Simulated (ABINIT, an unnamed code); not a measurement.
# SrAlSiH (P3m1): the self-energy step of ABINIT by different routes

Aim: time the self-energy step for SrAlSiH (P3m1) over ranks and options.

Main program and level: ABINIT 10.8.3; LDA and many-body steps on it, plane waves.

## (1) Starting point

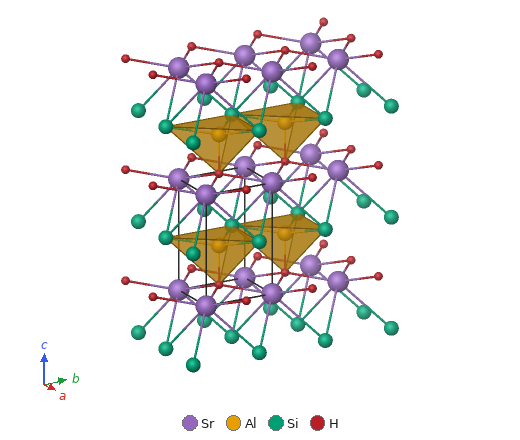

The cell as given, slightly off an axis (strontium purple, aluminium orange, silicon teal, hydrogen red). 1×2×2 cells are drawn. Some periodic images of atoms are drawn too.

The cell and positions are those that the Materials Project relaxed with its own functionals (PBE, PBE+U or r2SCAN), kept fixed.

## (2) Base

This step: ABINIT 10.8.3; G0W0 on LDA, plane waves, norm-conserving pseudopotentials.

The self-energy is evaluated for the states that the input lists, and the levels follow from it, in one-shot runs by the linearised quasiparticle equation.

The input, run.abi:

```
acell 3*1.0 Angstrom
rprim 
  4.229390707967 0.000000000008 0.000000000000
  -2.114695353990 3.662759795625 0.000000000000
  0.000000000000 0.000000000000 4.964784000000
ntypat 4
znucl 38 13 14 1
natom 4
typat 1 2 3 4
xred 
  0.000000000000 0.000000000000 0.000185000000
  0.666666666667 0.333333333333 0.460426000000
  0.333333333333 0.666666666667 0.554735000000
  0.666666666667 0.333333333333 0.107654000000
pp_dirpath "pseudos"
pseudos "Sr.upf, Al.upf, Si.upf, H.upf"
ecut 31
ngkpt 3 3 2
nshiftk 1
shiftk 0 0 0
kptopt 1
chksymbreak 0
istwfk *1
occopt 1
irdwfk 1
optdriver 4
nband 115
gwcalctyp 0
ecutsigx 31
symsigma 1
nkptgw 3
kptgw 
  0.0000000000 0.0000000000 0.5000000000
  0.3333333333 0.0000000000 0.0000000000
  0.0000000000 0.0000000000 0.0000000000
bdgw 
  7 11
  8 11
  8 12
ecuteps 5.6
irdscr 1
ppmodel 1
indata_prefix "in"
outdata_prefix "out"
tmpdata_prefix "tmp"
```

Launch:

```bash
OMP_NUM_THREADS=1 mpirun -n 56 abinit run.abi > log
```

The program printed:

```text
.Version 10.8.3 of ABINIT. v10.8.2 released Aug 2026.

 Symmetries : space group P3 m 1 (#156); Bravais hP (primitive hexag.)
[... echo of the input left out ...]
== DATASET  1 ==================================================================
-   mpi_nproc: 56, omp_nthreads: 1 (-1 if OMP is not activated)

--- !DatasetInfo
iteration_state: {dtset: 1, }
dimensions: {natom: 4, nkpt: 6, mband: 115, nsppol: 1, nspinor: 1, nspden: 1, mpw: 4308, }
cutoff_energies: {ecut:  31.0, pawecutdg:  -1.0, }
electrons: {nelect:   1.80000000E+01, charge:   0.00000000E+00, occopt:   1.00000000E+00, tsmear:   1.00000000E-02, }

 SIGMA: Calculation of the GW corrections

 Based on a program developped by R.W. Godby, V. Olevano, G. Onida, and L. Reining.
 Incorporated in ABINIT by V. Olevano, G.-M. Rignanese, and M. Torrent.
.Using double precision arithmetic ; gwpc =  8

[... cell and pseudopotentials left out ...]
--------------------------------------------------------------------------------

 ==== K-mesh for the wavefunctions ====
 Number of points in the irreducible wedge :     6
[... list of points left out ...]
 Together with  6 symmetry operations and time-reversal symmetry
 yields    18 points in the full Brillouin Zone.

 ==== Q-mesh for screening function ====
 Number of points in the irreducible wedge :     6
[... list of points left out ...]
 Together with  6 symmetry operations and time-reversal symmetry
 yields    18 points in the full Brillouin Zone.

 vcoul_init : cutoff-mode = AUXILIARY_FUNCTION
 q-points for optical limit:   1
     1)      0.000010    0.000020    0.000030
 setmesh: FFT mesh size selected  =    36x   36x   48
          total number of points  =        62208

 Number of electrons calculated from density =   18.0000; Expected =   18.0000
 average of density, n =  0.034681
 r_s =    1.9023
 omega_plasma =   17.9639 [eV]

 === KS Band Gaps ===
  >>>> For spin  1
   Minimum direct gap =   1.7238 [eV], located at k-point      :   0.0000  0.0000  0.5000
   Fundamental gap    =   0.8989 [eV], Top of valence bands at :   0.0000  0.0000  0.5000
                                       Bottom of conduction at :   0.3333  0.0000  0.0000
 SIGMA fundamental parameters:
 PLASMON POLE MODEL  1
 number of plane-waves for SigmaX                 4265
 number of plane-waves for SigmaC and W            339
 number of plane-waves for wavefunctions          4265
 number of bands                                   115
 number of independent spin polarizations            1
 number of spinorial components                      1
 number of k-points in IBZ                           6
 number of q-points in IBZ                           6
 number of symmetry operations                       6
 number of k-points in BZ                           18
 number of q-points in BZ                           18
 number of frequencies for dSigma/dE                 9
 frequency step for dSigma/dE [eV]                0.25
 number of omega for Sigma on real axis              0
 max omega for Sigma on real axis  [eV]           0.00
 zcut for avoiding poles [eV]                     0.10

 EPSILON^-1 parameters (SCR file):
 dimension of the eps^-1 matrix on file            339
 dimension of the eps^-1 matrix used               339
 number of plane-waves for wavefunctions          4265
 number of bands                                   115
 number of q-points in IBZ                           6
 number of frequencies                               2
 number of real frequencies                          1
 number of imag frequencies                          1

 matrix elements of self-energy operator (all in [eV])

 Perturbative Calculation

--- !SelfEnergy_ee
iteration_state: {dtset: 1, }
kpoint     : [   0.000,    0.000,    0.500, ]
spin       : 1
KS_gap     :    1.724
QP_gap     :    2.454
Delta_QP_KS:    0.731
data: !SigmaeeData |
     Band     E0 <VxcDFT>   SigX SigC(E0)      Z dSigC/dE  Sig(E)    E-E0       E
        7   5.307 -10.362 -12.055   1.127   0.754  -0.326 -10.789  -0.427   4.881
        8   5.307 -10.362 -12.055   1.127   0.754  -0.326 -10.789  -0.427   4.881
        9   5.592 -10.313 -11.668   0.897   0.760  -0.317 -10.661  -0.348   5.243
[...]
--- !SelfEnergy_ee
iteration_state: {dtset: 1, }
kpoint     : [   0.333,    0.000,    0.000, ]
spin       : 1
KS_gap     :    1.837
QP_gap     :    2.293
Delta_QP_KS:    0.456
data: !SigmaeeData |
     Band     E0 <VxcDFT>   SigX SigC(E0)      Z dSigC/dE  Sig(E)    E-E0       E
[...]
--- !SelfEnergy_ee
iteration_state: {dtset: 1, }
kpoint     : [   0.000,    0.000,    0.000, ]
spin       : 1
KS_gap     :    2.108
QP_gap     :    2.607
Delta_QP_KS:    0.499
data: !SigmaeeData |
     Band     E0 <VxcDFT>   SigX SigC(E0)      Z dSigC/dE  Sig(E)    E-E0       E
[...]
11   8.508  -9.456  -4.949  -4.212   0.760  -0.315  -9.231   0.225   8.732
       12   8.508  -9.456  -4.949  -4.212   0.760  -0.315  -9.231   0.225   8.732

== END DATASET(S) ==============================================================
================================================================================

 -outvars: echo values of variables after computation  --------
           etotal      0.0000000000E+00
            nband         115
             nkpt           6
          spgroup         156
 [... the other variables as echoed above ...]

 Calculation completed.
```

Elapsed: 8.7 s, on 56 MPI ranks of Arm Neoverse N1, host not shared; peak memory 6.7 GiB; 7.8 min of CPU time.

This step gave:

```yaml
g0w0_gap_on_the_points_computed: 1.462 eV
starting_gap_on_the_mesh: 0.8991 eV
k_of_the_valence_top: 0, 0, 0.5
k_of_the_conduction_bottom: 0.3333, 0, 0
z_at_the_valence_top: 0.76
z_at_the_conduction_bottom: 0.771
least_direct_g0w0_gap_on_the_computed_points: 2.293 eV
```

The gap on the mesh goes from 0.90 eV to 1.46 eV, a correction of +0.56 eV.

## (3) Ranks (16 × 1)

run.abi is that of step 2.

Launch:

```bash
OMP_NUM_THREADS=1 mpirun -n 16 abinit run.abi > log
```

The program printed:

```text
.Version 10.8.3 of ABINIT. v10.8.2 released Aug 2026.

 Symmetries : space group P3 m 1 (#156); Bravais hP (primitive hexag.)
[... echo of the input left out ...]
== DATASET  1 ==================================================================
-   mpi_nproc: 16, omp_nthreads: 1 (-1 if OMP is not activated)

--- !DatasetInfo
iteration_state: {dtset: 1, }
dimensions: {natom: 4, nkpt: 6, mband: 115, nsppol: 1, nspinor: 1, nspden: 1, mpw: 4308, }
cutoff_energies: {ecut:  31.0, pawecutdg:  -1.0, }
[...]
Band     E0 <VxcDFT>   SigX SigC(E0)      Z dSigC/dE  Sig(E)    E-E0       E
[...]
11   8.508  -9.456  -4.949  -4.212   0.760  -0.315  -9.231   0.225   8.732
       12   8.508  -9.456  -4.949  -4.212   0.760  -0.315  -9.231   0.225   8.732

== END DATASET(S) ==============================================================
================================================================================

 -outvars: echo values of variables after computation  --------
           etotal      0.0000000000E+00
            nband         115
             nkpt           6
          spgroup         156
 [... the other variables as echoed above ...]

 Calculation completed.
```

Run time: 13 s. Hardware: 16 MPI ranks; peak memory 2.1 GiB.

Numbers from this step:

```
G0W0 gap on the points computed              : 1.462 eV
starting gap on the mesh                     : 0.8991 eV
k of the valence top                         : 0, 0, 0.5
k of the conduction bottom                   : 0.3333, 0, 0
least direct G0W0 gap on the computed points : 2.293 eV
```

Against G0W0 in ABINIT (3×3×2 mesh, 115 bands, screening to 152.4 eV, Godby-Needs plasmon pole), the gap moves by +0.000 eV.

## (4) Ranks (8 × 1)

run.abi is that of step 3.

Launch:

```bash
OMP_NUM_THREADS=1 mpirun -n 8 abinit run.abi > log
```

The program printed:

```text
.Version 10.8.3 of ABINIT. v10.8.2 released Aug 2026.

 Symmetries : space group P3 m 1 (#156); Bravais hP (primitive hexag.)
[... echo of the input left out ...]
== DATASET  1 ==================================================================
-   mpi_nproc: 8, omp_nthreads: 1 (-1 if OMP is not activated)

--- !DatasetInfo
iteration_state: {dtset: 1, }
dimensions: {natom: 4, nkpt: 6, mband: 115, nsppol: 1, nspinor: 1, nspden: 1, mpw: 4308, }
cutoff_energies: {ecut:  31.0, pawecutdg:  -1.0, }
[...]
Band     E0 <VxcDFT>   SigX SigC(E0)      Z dSigC/dE  Sig(E)    E-E0       E
[...]
11   8.508  -9.456  -4.949  -4.212   0.760  -0.315  -9.231   0.225   8.732
       12   8.508  -9.456  -4.949  -4.212   0.760  -0.315  -9.231   0.225   8.732

== END DATASET(S) ==============================================================
================================================================================

 -outvars: echo values of variables after computation  --------
           etotal      0.0000000000E+00
            nband         115
             nkpt           6
          spgroup         156
 [... the other variables as echoed above ...]

 Calculation completed.
```

Run time: 20 s. Hardware: 8 MPI ranks; peak memory 1.2 GiB.

Numbers from this step:

```yaml
g0w0_gap_on_the_points_computed: 1.462 eV
starting_gap_on_the_mesh: 0.8991 eV
k_of_the_valence_top: 0, 0, 0.5
k_of_the_conduction_bottom: 0.3333, 0, 0
least_direct_g0w0_gap_on_the_computed_points: 2.293 eV
```

Against G0W0 in ABINIT (3×3×2 mesh, 115 bands, screening to 152.4 eV, Godby-Needs plasmon pole), the gap moves by +0.000 eV.

## (5) Ranks (4 × 1)

run.abi is that of step 4.

Launch:

```bash
OMP_NUM_THREADS=1 mpirun -n 4 abinit run.abi > log
```

The program printed:

```text
.Version 10.8.3 of ABINIT. v10.8.2 released Aug 2026.

 Symmetries : space group P3 m 1 (#156); Bravais hP (primitive hexag.)
[... echo of the input left out ...]
== DATASET  1 ==================================================================
-   mpi_nproc: 4, omp_nthreads: 1 (-1 if OMP is not activated)

--- !DatasetInfo
iteration_state: {dtset: 1, }
dimensions: {natom: 4, nkpt: 6, mband: 115, nsppol: 1, nspinor: 1, nspden: 1, mpw: 4308, }
cutoff_energies: {ecut:  31.0, pawecutdg:  -1.0, }
[...]
Band     E0 <VxcDFT>   SigX SigC(E0)      Z dSigC/dE  Sig(E)    E-E0       E
[...]
11   8.508  -9.456  -4.949  -4.212   0.760  -0.315  -9.231   0.225   8.732
       12   8.508  -9.456  -4.949  -4.212   0.760  -0.315  -9.231   0.225   8.732

== END DATASET(S) ==============================================================
================================================================================

 -outvars: echo values of variables after computation  --------
           etotal      0.0000000000E+00
            nband         115
             nkpt           6
          spgroup         156
 [... the other variables as echoed above ...]

 Calculation completed.
```

Run time: 34 s. Hardware: 4 MPI ranks; peak memory 0.76 GiB.

Numbers from this step:

```yaml
g0w0_gap_on_the_points_computed: 1.462 eV
starting_gap_on_the_mesh: 0.8991 eV
k_of_the_valence_top: 0, 0, 0.5
k_of_the_conduction_bottom: 0.3333, 0, 0
least_direct_g0w0_gap_on_the_computed_points: 2.293 eV
```

Against G0W0 in ABINIT (3×3×2 mesh, 115 bands, screening to 152.4 eV, Godby-Needs plasmon pole), the gap moves by +0.000 eV.

## (6) Ranks (2 × 1)

run.abi is that of step 5.

Launch:

```bash
OMP_NUM_THREADS=1 mpirun -n 2 abinit run.abi > log
```

The program printed:

```text
.Version 10.8.3 of ABINIT. v10.8.2 released Aug 2026.

 Symmetries : space group P3 m 1 (#156); Bravais hP (primitive hexag.)
[... echo of the input left out ...]
== DATASET  1 ==================================================================
-   mpi_nproc: 2, omp_nthreads: 1 (-1 if OMP is not activated)

--- !DatasetInfo
iteration_state: {dtset: 1, }
dimensions: {natom: 4, nkpt: 6, mband: 115, nsppol: 1, nspinor: 1, nspden: 1, mpw: 4308, }
cutoff_energies: {ecut:  31.0, pawecutdg:  -1.0, }
[...]
Band     E0 <VxcDFT>   SigX SigC(E0)      Z dSigC/dE  Sig(E)    E-E0       E
[...]
11   8.508  -9.456  -4.949  -4.212   0.760  -0.315  -9.231   0.225   8.732
       12   8.508  -9.456  -4.949  -4.212   0.760  -0.315  -9.231   0.225   8.732

== END DATASET(S) ==============================================================
================================================================================

 -outvars: echo values of variables after computation  --------
           etotal      0.0000000000E+00
            nband         115
             nkpt           6
          spgroup         156
 [... the other variables as echoed above ...]

 Calculation completed.
```

Run time: 63 s. Hardware: 2 MPI ranks; peak memory 0.52 GiB; 2.1 min of CPU time.

This step gave:

* G0W0 gap on the points computed: 1.462 eV
* starting gap on the mesh: 0.8991 eV
* k of the valence top: 0, 0, 0.5
* k of the conduction bottom: 0.3333, 0, 0
* least direct G0W0 gap on the computed points: 2.293 eV

Against G0W0 in ABINIT (3×3×2 mesh, 115 bands, screening to 152.4 eV, Godby-Needs plasmon pole), the gap moves by +0.000 eV.

## (7) Ranks (1 × 1)

run.abi is that of step 6.

Launch:

```bash
OMP_NUM_THREADS=1 abinit run.abi > log
```

The program printed:

```text
.Version 10.8.3 of ABINIT. v10.8.2 released Aug 2026.

 Symmetries : space group P3 m 1 (#156); Bravais hP (primitive hexag.)
[... echo of the input left out ...]
== DATASET  1 ==================================================================
-   mpi_nproc: 1, omp_nthreads: 1 (-1 if OMP is not activated)

--- !DatasetInfo
iteration_state: {dtset: 1, }
dimensions: {natom: 4, nkpt: 6, mband: 115, nsppol: 1, nspinor: 1, nspden: 1, mpw: 4308, }
cutoff_energies: {ecut:  31.0, pawecutdg:  -1.0, }
[...]
Band     E0 <VxcDFT>   SigX SigC(E0)      Z dSigC/dE  Sig(E)    E-E0       E
[...]
11   8.508  -9.456  -4.949  -4.212   0.760  -0.315  -9.231   0.225   8.732
       12   8.508  -9.456  -4.949  -4.212   0.760  -0.315  -9.231   0.225   8.732

== END DATASET(S) ==============================================================
================================================================================

 -outvars: echo values of variables after computation  --------
           etotal      0.0000000000E+00
            nband         115
             nkpt           6
          spgroup         156
 [... the other variables as echoed above ...]

 Calculation completed.
```

Wall time 2 min (1 MPI rank); peak memory 0.4 GiB.

This step gave:

| Property | Result |
| --- | --- |
| G0W0 gap on the points computed | 1.462 eV |
| starting gap on the mesh | 0.8991 eV |
| k of the valence top | 0, 0, 0.5 |
| k of the conduction bottom | 0.3333, 0, 0 |
| least direct G0W0 gap on the computed points | 2.293 eV |

Against G0W0 in ABINIT (3×3×2 mesh, 115 bands, screening to 152.4 eV, Godby-Needs plasmon pole), the gap moves by +0.000 eV.

## (8) Threads in place of ranks (14 × 4)

run.abi is that of step 7.

Launch:

```bash
OMP_NUM_THREADS=4 mpirun -n 14 abinit run.abi > log
```

The program printed:

```text
.Version 10.8.3 of ABINIT. v10.8.2 released Aug 2026.

 Symmetries : space group P3 m 1 (#156); Bravais hP (primitive hexag.)
[... echo of the input left out ...]
== DATASET  1 ==================================================================
-   mpi_nproc: 14, omp_nthreads: 4 (-1 if OMP is not activated)

--- !DatasetInfo
iteration_state: {dtset: 1, }
dimensions: {natom: 4, nkpt: 6, mband: 115, nsppol: 1, nspinor: 1, nspden: 1, mpw: 4308, }
cutoff_energies: {ecut:  31.0, pawecutdg:  -1.0, }
[...]
Band     E0 <VxcDFT>   SigX SigC(E0)      Z dSigC/dE  Sig(E)    E-E0       E
[...]
11   8.508  -9.456  -4.949  -4.212   0.760  -0.315  -9.231   0.225   8.732
       12   8.508  -9.456  -4.949  -4.212   0.760  -0.315  -9.231   0.225   8.732

== END DATASET(S) ==============================================================
================================================================================

 -outvars: echo values of variables after computation  --------
           etotal      0.0000000000E+00
            nband         115
             nkpt           6
          spgroup         156
 [... the other variables as echoed above ...]

 Calculation completed.
```

Wall time 8.7 s (14 MPI ranks); peak memory 1.9 GiB; 3.3 min of CPU time.

This step gave:

```yaml
g0w0_gap_on_the_points_computed: 1.462 eV
starting_gap_on_the_mesh: 0.8991 eV
k_of_the_valence_top: 0, 0, 0.5
k_of_the_conduction_bottom: 0.3333, 0, 0
least_direct_g0w0_gap_on_the_computed_points: 2.293 eV
```

Against G0W0 in ABINIT (3×3×2 mesh, 115 bands, screening to 152.4 eV, Godby-Needs plasmon pole), the gap moves by +0.000 eV.

## (9) No symmetry

run.abi: that of step 8 with these lines changed.

```diff
@@ -29,3 +29,3 @@
 ecutsigx 31
-symsigma 1
+symsigma 0
 nkptgw 3
```

Launch:

```bash
OMP_NUM_THREADS=1 mpirun -n 56 abinit run.abi > log
```

The program printed:

```text
.Version 10.8.3 of ABINIT. v10.8.2 released Aug 2026.

 Symmetries : space group P3 m 1 (#156); Bravais hP (primitive hexag.)
[... echo of the input left out ...]
== DATASET  1 ==================================================================
-   mpi_nproc: 56, omp_nthreads: 1 (-1 if OMP is not activated)

--- !DatasetInfo
iteration_state: {dtset: 1, }
dimensions: {natom: 4, nkpt: 6, mband: 115, nsppol: 1, nspinor: 1, nspden: 1, mpw: 4308, }
cutoff_energies: {ecut:  31.0, pawecutdg:  -1.0, }
[...]
Band     E0 <VxcDFT>   SigX SigC(E0)      Z dSigC/dE  Sig(E)    E-E0       E
[...]
11   8.508  -9.456  -4.949  -4.212   0.760  -0.315  -9.231   0.225   8.732
       12   8.508  -9.456  -4.949  -4.212   0.760  -0.315  -9.231   0.224   8.732

== END DATASET(S) ==============================================================
================================================================================

 -outvars: echo values of variables after computation  --------
           etotal      0.0000000000E+00
            nband         115
             nkpt           6
          spgroup         156
 [... the other variables as echoed above ...]

 Calculation completed.
```

Run time: 13 s. Hardware: 56 MPI ranks; peak memory 6.8 GiB; 12 min of CPU time.

Numbers from this step:

```
G0W0 gap on the points computed              : 1.462 eV
starting gap on the mesh                     : 0.8991 eV
k of the valence top                         : 0, 0, 0.5
k of the conduction bottom                   : 0.3333, 0, 0
least direct G0W0 gap on the computed points : 2.294 eV
```

Against G0W0 in ABINIT (3×3×2 mesh, 115 bands, screening to 152.4 eV, Godby-Needs plasmon pole), the gap moves by +0.000 eV.

(Continued in part 2 of 2.)

[Paths, hosts, dates, memory and timing lines, banners, echoed tables and standing remarks are left out of the program output.]

[Logs are printed without paths, hosts, clocks, repeated set-up lines and the standing remarks that a program may print on its own settings, such as how far it seeks lower states.]

[Runs of the session that timed out or met a known fault of the program may be left out.]

[Hosts, paths, dates, database ids (printed as entryN), source tags and the programs' standing remarks are cut or masked in the printed files.]

[G0W0 gaps are taken among the corrected bands and points alone; a level outside them can change the order at an edge.]

[Where the unnamed code stands beside ABINIT at settings called matched, ABINIT's density can come from a denser mesh and the files from another edition; pairs whose starting gaps differed by over 0.03 eV were left out, so agreement reads better than it is.]
